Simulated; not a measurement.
# Phonon branches of CsH

CsH in the cubic space group Fm3̄m, a = 6.251 Å. The phonons were computed with PBEsol from force constants that density-functional perturbation theory gave on 4 × 4 × 4 wavevectors, at the computed lattice constants. Acoustic and optical branches have colours of their own. The density of states is smoothed a little.

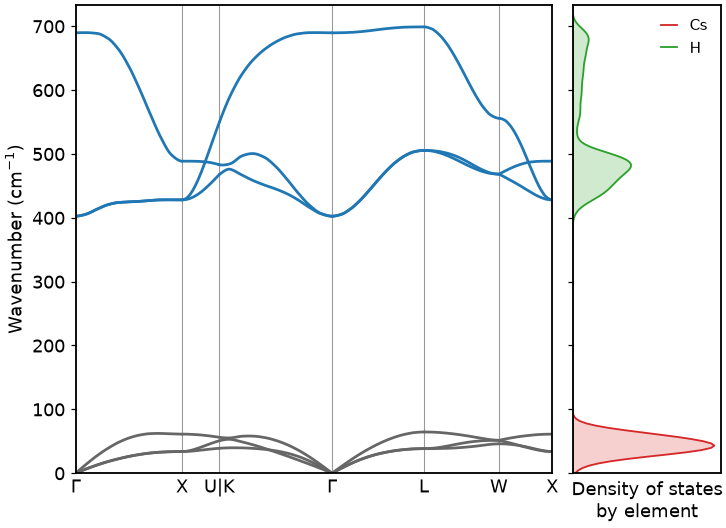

The primitive cell holds two atoms, which makes six branches: three acoustic ones and three optical ones. On the lines shown the spectrum ends at 699 cm⁻¹, at L. Between 64.5 and 402 cm⁻¹ there are no modes; this gap parts the acoustic from the optical branches. Cs has most of the kinetic energy under the gap (nearly 100 %), H over it (nearly 100 %). The density of states peaks near 43.0 cm⁻¹; half of all modes lie below 64.0 cm⁻¹. Along Γ–X, for example, the two lowest branches coincide: they are the transverse acoustic pair, which reaches 33.9 cm⁻¹ at X. The zero-point energy comes to 52 meV per atom. The LO–TO splitting is included. It puts the highest mode at Γ, approached from X, at 690 cm⁻¹; without it all modes there would lie at 402 cm⁻¹ or below.

| point | frequencies (cm⁻¹) |
| --- | --- |
| Γ | 0.0 (3×), 402 (2×), 690 |
| X | 33.9 (2×), 61.1, 428 (2×), 489 |
| U, K | 39.0, 50.8, 56.1, 468, 483, 550 |
| L | 38.4 (2×), 64.5, 506 (2×), 699 |
| W | 46.0, 51.4 (2×), 468 (2×), 556 |

The run (DFPT phonons, PBEsol, CsH, 2 atoms, k-mesh 8×8×8, cutoff 979.6 eV, q-mesh 4×4×4) took 2.5 min on 4 threads of Arm Neoverse V1, shared host.
